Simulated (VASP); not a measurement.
# YSe: formation energy of Se on the Y site, part 4 of 6

Aim: the formation energy and local structure of Se on the Y site in YSe. The start is a cell from a database of measured crystal structures.

VASP 6.6.1, plane waves and PAW; the level of theory is named at each step.

Still holding for the runs below: The k-mesh is coarse for a metal.

So far. Step 4 (Reference Se): The run ended after 21 ionic steps, 0.127 eV below its first step, once forces and stress met EDIFFG = -0.02. Step 4 (Reference Se): Energy at zero smearing: -11.54989 eV.

## Step 5: Reference Y

This step: PBEsol; plane waves and PAW (Y_sv) (VASP 6.6.1).

System of this step: Y. Symmetry: P6_3/mmc, No. 194, hexagonal system. The conventional cell has a = 3.650 Å, b = 3.650 Å, c = 5.734 Å, α = 90.00°, β = 90.00°, γ = 120.00°. Nearest to Y lie 12 Y at 3.56 to 3.65 Å.

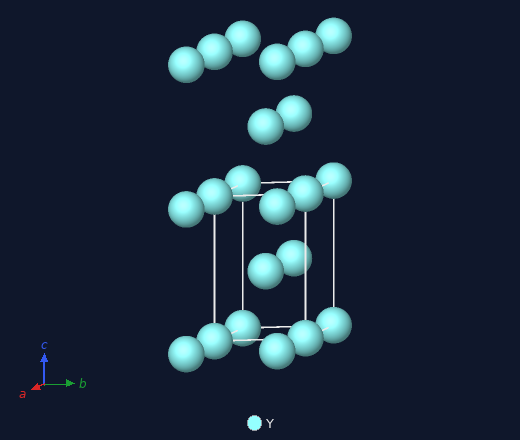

The cell of this step (yttrium teal). 2×1×2 cells are drawn. Some periodic images of atoms are drawn too.

The reference for Y is its crystal, relaxed at the cutoff of the large cell.

Contents of INCAR:

```
SYSTEM = Y
PREC = Normal
ENCUT = 300
EDIFF = 1E-05
NELM = 120
ISMEAR = 1
SIGMA = 0.1
LREAL = Auto
ALGO = Fast
GGA = PS
NBANDS = 17
LORBIT = 11
LWAVE = .FALSE.
LCHARG = .FALSE.
KPAR = 4
IBRION = 2
NSW = 25
ISIF = 3
EDIFFG = -0.02
POTIM = 0.4
```

Contents of POSCAR:

```
Y
1.0
    3.6500000000      0.0000000000      0.0000000000
   -1.8250000000      3.1609927238      0.0000000000
    0.0000000000      0.0000000000      5.7341500000
Y
2
Direct
    0.0000000000      0.0000000000      0.0000000000
    0.3333333333      0.6666666667      0.5000000000
```

Contents of KPOINTS:

```
Automatic mesh
0
Gamma
8 8 5
0 0 0
```

Potentials, in the order of the species: Y_sv (PBE family, release 64).

Started as:

```console
> mpirun -np 4 vasp_std
```

What it wrote:

```text
[banner, memory and clock lines left out]
running    4 mpi-ranks, on    1 nodes
 distrk:  each k-point on    1 cores,    4 groups
 distr:  one band on    1 cores,    1 groups

 POSCAR found type information on POSCAR Y
 POSCAR found :  1 types and       2 ions
 [... a notice as in an earlier step ...]

 [... a notice as in an earlier step ...]

 LDA part: xc-table for (Slater+PW92), standard interpolation
 POSCAR, INCAR and KPOINTS ok, starting setup
 FFT: planning ... GRIDC
 FFT: planning ... GRID_SOFT
 FFT: planning ... GRID
 WAVECAR not read
 entering main loop
       N       E                     dE             d eps       ncg     rms          rms(c)
DAV:   1     0.577439385646E+02    0.57744E+02   -0.87487E+03  1060   0.837E+02
DAV:   2    -0.924242560718E+01   -0.66986E+02   -0.66015E+02  1306   0.198E+02
DAV:   3    -0.139587304454E+02   -0.47163E+01   -0.47045E+01  1720   0.326E+01
DAV:   4    -0.140774926312E+02   -0.11876E+00   -0.11869E+00  1260   0.536E+00
DAV:   5    -0.140805787992E+02   -0.30862E-02   -0.30859E-02  1492   0.686E-01    0.332E+01
RMM:   6    -0.136811576546E+02    0.39942E+00   -0.43865E-01  1076   0.380E+00    0.207E+01
RMM:   7    -0.136096084030E+02    0.71549E-01   -0.11206E+00  1177   0.595E+00    0.179E+00
RMM:   8    -0.135897702742E+02    0.19838E-01   -0.15056E-01  1104   0.238E+00    0.796E-01
RMM:   9    -0.135916003592E+02   -0.18301E-02   -0.26940E-02  1341   0.726E-01    0.633E-01
RMM:  10    -0.135938661389E+02   -0.22658E-02   -0.99177E-03  1465   0.359E-01    0.196E+00
RMM:  11    -0.135916589158E+02    0.22072E-02   -0.28453E-03  1253   0.415E-01    0.128E-01
RMM:  12    -0.135917820514E+02   -0.12314E-03   -0.65662E-04  1404   0.144E-01    0.325E-01
RMM:  13    -0.135917604074E+02    0.21644E-04   -0.28571E-04  1266   0.728E-02    0.131E-01
RMM:  14    -0.135917596412E+02    0.76614E-06   -0.12920E-04  1140   0.570E-02    0.342E-02
RMM:  15    -0.135917635395E+02   -0.38982E-05   -0.65632E-05   971   0.340E-02
   1 F= -.13591764E+02 E0= -.13590535E+02  d E =-.135918E+02
 curvature:   0.00 expect dE= 0.000E+00 dE for cont linesearch  0.000E+00
 trial: gam= 0.00000 g(F)=  0.999E-49 g(S)=  0.555E-01 ort = 0.000E+00 (trialstep = 0.100E+01)
 search vector abs. value=  0.555E-01
 bond charge predicted
       N       E                     dE             d eps       ncg     rms          rms(c)
DAV:   1    -0.141916898142E+02   -0.59993E+00   -0.11693E+01  1587   0.216E+01    0.529E+00
RMM:   2    -0.136690831973E+02    0.52261E+00   -0.86998E-01  1105   0.654E+00    0.259E+00
RMM:   3    -0.135667748070E+02    0.10231E+00   -0.12694E+00  1176   0.628E+00    0.230E+00
RMM:   4    -0.135913334077E+02   -0.24559E-01   -0.17326E-01  1258   0.228E+00    0.516E-01
RMM:   5    -0.136071339072E+02   -0.15800E-01   -0.76418E-02  1423   0.100E+00    0.427E-01
RMM:   6    -0.136181425951E+02   -0.11009E-01   -0.27721E-02  1458   0.609E-01    0.127E-01
RMM:   7    -0.136213693405E+02   -0.32267E-02   -0.16835E-02  1472   0.374E-01    0.155E-01
RMM:   8    -0.136218215587E+02   -0.45222E-03   -0.33718E-03  1398   0.209E-01    0.699E-02
RMM:   9    -0.136219551699E+02   -0.13361E-03   -0.12059E-03  1291   0.108E-01    0.951E-02
RMM:  10    -0.136219947479E+02   -0.39578E-04   -0.37166E-04  1101   0.658E-02    0.964E-02
RMM:  11    -0.136220539706E+02   -0.59223E-04   -0.23681E-04  1102   0.509E-02    0.151E-01
RMM:  12    -0.136221340030E+02   -0.80032E-04   -0.14867E-04  1138   0.610E-02    0.247E-01
RMM:  13    -0.136221560840E+02   -0.22081E-04   -0.63013E-05   936   0.306E-02    0.280E-01
RMM:  14    -0.136221076312E+02    0.48453E-04   -0.26263E-05   803   0.357E-02    0.197E-01
RMM:  15    -0.136220848936E+02    0.22738E-04   -0.29806E-05   835   0.404E-02    0.127E-01
RMM:  16    -0.136220679510E+02    0.16943E-04   -0.31186E-05   864   0.423E-02    0.765E-02
RMM:  17    -0.136220644003E+02    0.35507E-05   -0.12971E-05   733   0.263E-02
   2 F= -.13622064E+02 E0= -.13620428E+02  d E =-.303009E-01
[...]
3 F= -.13621921E+02 E0= -.13620296E+02  d E =-.301577E-01
[...]
4 F= -.13621980E+02 E0= -.13620347E+02  d E =-.584502E-04
[...]
5 F= -.13622104E+02 E0= -.13620450E+02  d E =-.182836E-03
[...]
6 F= -.13622118E+02 E0= -.13620462E+02  d E =-.136133E-04
[...]
7 F= -.13622146E+02 E0= -.13620487E+02  d E =-.416348E-04
 curvature:  -0.24 expect dE=-0.470E-04 dE for cont linesearch -0.470E-04
 ZBRENT: increasing intervall
 opt :   0.8845  next Energy=   -13.622186 (dE=-0.824E-04)
 bond charge predicted
       N       E                     dE             d eps       ncg     rms          rms(c)
DAV:   1    -0.136225218260E+02   -0.38302E-03   -0.72445E-03  1388   0.555E-01    0.129E-01
RMM:   2    -0.136222059894E+02    0.31584E-03   -0.74476E-04  1120   0.187E-01    0.595E-02
RMM:   3    -0.136221409175E+02    0.65072E-04   -0.69911E-04  1148   0.148E-01    0.529E-02
RMM:   4    -0.136221681004E+02   -0.27183E-04   -0.11780E-04  1040   0.595E-02    0.917E-03
RMM:   5    -0.136221764697E+02   -0.83693E-05   -0.76124E-05   925   0.362E-02
   8 F= -.13622176E+02 E0= -.13620510E+02  d E =-.723799E-04
 curvature:  -0.21 expect dE=-0.538E-06 dE for cont linesearch -0.530E-06
 trial: gam=-0.11200 g(F)=  0.215E-47 g(S)=  0.260E-05 ort = 0.190E-04 (trialstep = 0.248E+00)
 search vector abs. value=  0.111E-06
 reached required accuracy - stopping structural energy minimisation
```

Wall time 13 s (4 MPI ranks of AMD EPYC 7R43, shared host); peak memory 0.43 GiB.

OUTCAR, selected parts (step 5):

```text
   k-points           NKPTS =     30   k-points in BZ     NKDIM =     30   number of bands    NBANDS=     17

   ENCUT  =  300.0 eV  22.05 Ry    4.70 a.u.   5.15  5.15  8.10*2*pi/ulx,y,z

   NELECT =      22.0000    total number of electrons

 E-fermi :   3.1160

 k-point     1 :       0.0000    0.0000    0.0000
  band No.  band energies     occupation
    ...
      6     -19.0114      2.00000
      7     -19.0114      2.00000
      8     -18.9687      2.00000
      9      -1.6346      2.00000
     10       1.1988      2.00000
     11       4.2387     -0.00000
     12       4.9253     -0.00000
     13       4.9253     -0.00000
     14       5.2766      0.00000
     15       5.5795      0.00000
    ...

  Total       -0.0058649     -0.0058649     -0.0081296      0.0000000     -0.0000000      0.0000000
  in kB       -0.1508350     -0.1508350     -0.2090794      0.0000000     -0.0000000      0.0000000
  external PRESSURE =      -0.1702498 kB  Pullay stress =       0.0000000 kB

 POSITION                                       TOTAL-FORCE (eV/Angst)
 -----------------------------------------------------------------------------------
     -1.79141      3.10282     -0.00000         0.000000     -0.000000      0.000000
     -0.00000      2.06854      2.80193        -0.000000      0.000000     -0.000000
 -----------------------------------------------------------------------------------
    total drift:                                0.000000     -0.000000     -0.000000

  FREE ENERGIE OF THE ION-ELECTRON SYSTEM (eV)
  ---------------------------------------------------
  free  energy   TOTEN  =       -13.6221764697 eV

  energy  without entropy=      -13.6171758714  energy(sigma->0) =      -13.62050960

[... 1 part as in an earlier step ...]

[... 15 further parts left out ...]
```

The run keeps the 24 symmetry operations of its start, so it cannot find a distortion of lower symmetry.

Step by step:

```tsv
step	energy less that of the first step (eV)	largest force (eV/Å)	pressure (GPa)	volume (Å³)
1	0.0000	0.0000	-2.36	66.16
2	-0.0303	0.0000	0.11	62.49
3	-0.0302	0.0000	-0.25	62.60
4	-0.0302	0.0000	-0.30	62.56
5	-0.0303	0.0000	-0.13	62.45
6	-0.0304	0.0000	-0.23	62.44
7	-0.0304	0.0000	-0.15	62.39
8	-0.0304	0.0000	-0.02	62.30
```

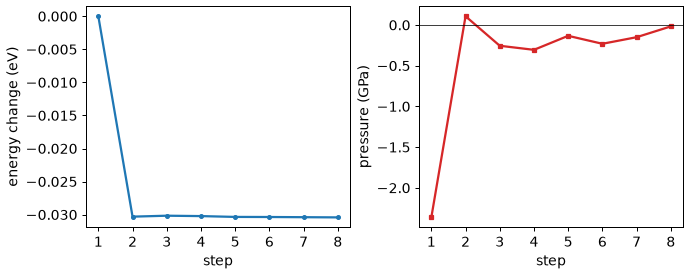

Energy and pressure along the relaxation.

```tsv
conventional cell, symmetrised	before	after	change
a (Å)	3.650	3.583	-1.8 %
b (Å)	3.650	3.583	-1.8 %
c (Å)	5.734	5.604	-2.3 %
volume (Å³/atom)	33.08	31.15	-5.8 %
```

Final coordinates:

```cif
data_structure
_symmetry_space_group_name_H-M 'P 1'
_symmetry_Int_Tables_number 1
_cell_length_a 3.5828
_cell_length_b 3.5828
_cell_length_c 5.6039
_cell_angle_alpha 90.000
_cell_angle_beta 90.000
_cell_angle_gamma 120.000
_cell_volume 62.30
loop_
_atom_site_label
_atom_site_type_symbol
_atom_site_fract_x
_atom_site_fract_y
_atom_site_fract_z
_atom_site_occupancy
Y1 Y 0.00000 0.00000 0.00000 1
Y2 Y 0.33333 0.66667 0.50000 1
```

This step gave:

| Item | Value |
| --- | --- |
| electronic cycles | 60 |
| electrons | 22 |
| free energy (TOTEN) | -13.62 eV |
| energy at zero smearing | -13.62 eV |
| Fermi energy | 3.116 eV |
| metallic | yes |

The run ended after 8 ionic steps, 0.030 eV below its first step, once forces and stress met EDIFFG = -0.02.

Energy at zero smearing: -13.62051 eV.

[end of part 4 of 6]

[Lines on the potential files, build, host, timing and source positions are cut from VASP's logs without a mark.]

[Logs are printed without paths, hosts, clocks, repeated set-up lines and the standing remarks that a program may print on its own settings, such as how far it seeks lower states.]

[Hosts, paths, dates, database ids (printed as entryN), source tags and the programs' standing remarks are cut or masked in the printed files.]

[Runs that stopped without an error message from VASP are left out.]

[In band tables of VASP the shares of atoms and orbitals are scaled to a sum of 1 inside the atoms' spheres.]
